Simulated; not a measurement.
# Phonon dispersion of HfOs

HfOs (space group Pm3̄m, No. 221), with a = 3.225 Å. The phonons were computed with PBEsol by density-functional perturbation theory on 4 × 4 × 4 wavevectors (a plane-wave cutoff of 420 eV and 16 × 16 × 16 k-points), at the computed lattice constants. The density of states is smoothed a little.

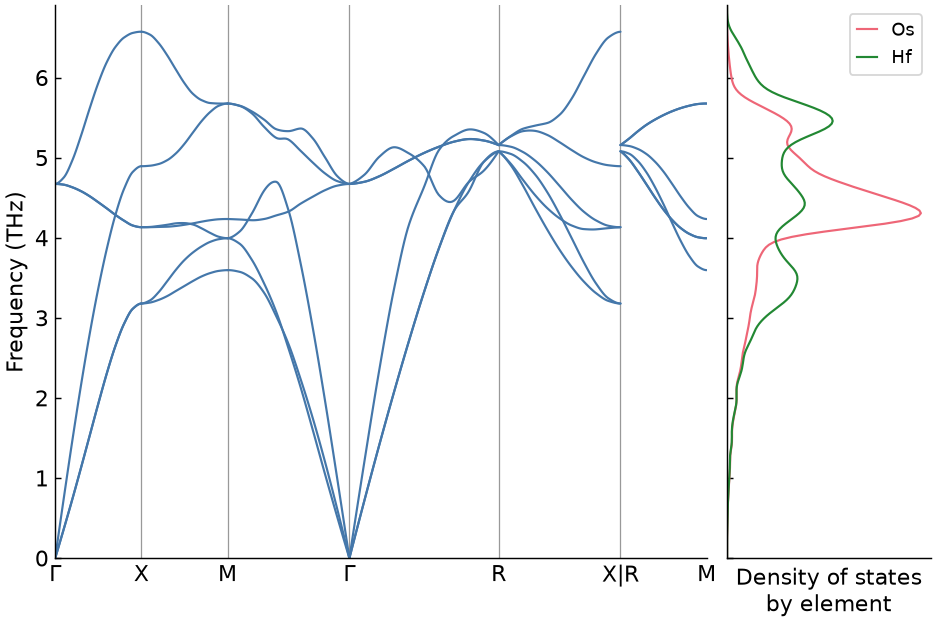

**What is the highest frequency on the path, in THz and in cm⁻¹?** 6.57 THz, which is 219 cm⁻¹.

**Which of the acoustic branches coincide along a line from Γ?** Along Γ–X, for example, the two lowest branches coincide: they are the transverse acoustic pair, which reaches 3.18 THz at X.

**How many atoms does the primitive cell hold, judging by the number of branches?** Two: there are 6 branches, three for each atom.

**What do the slopes of the acoustic branches at Γ tell?** The slopes of the acoustic branches next to Γ give speeds of sound towards X of 2.4 km/s for the two transverse waves and 4.8 km/s for the longitudinal one.

Measured cost: 15 min on 4 threads of Arm Neoverse V1, shared host (DFPT phonons, PBEsol, HfOs, 2 atoms, k-mesh 16×16×16, cutoff 420 eV, q-mesh 4×4×4).
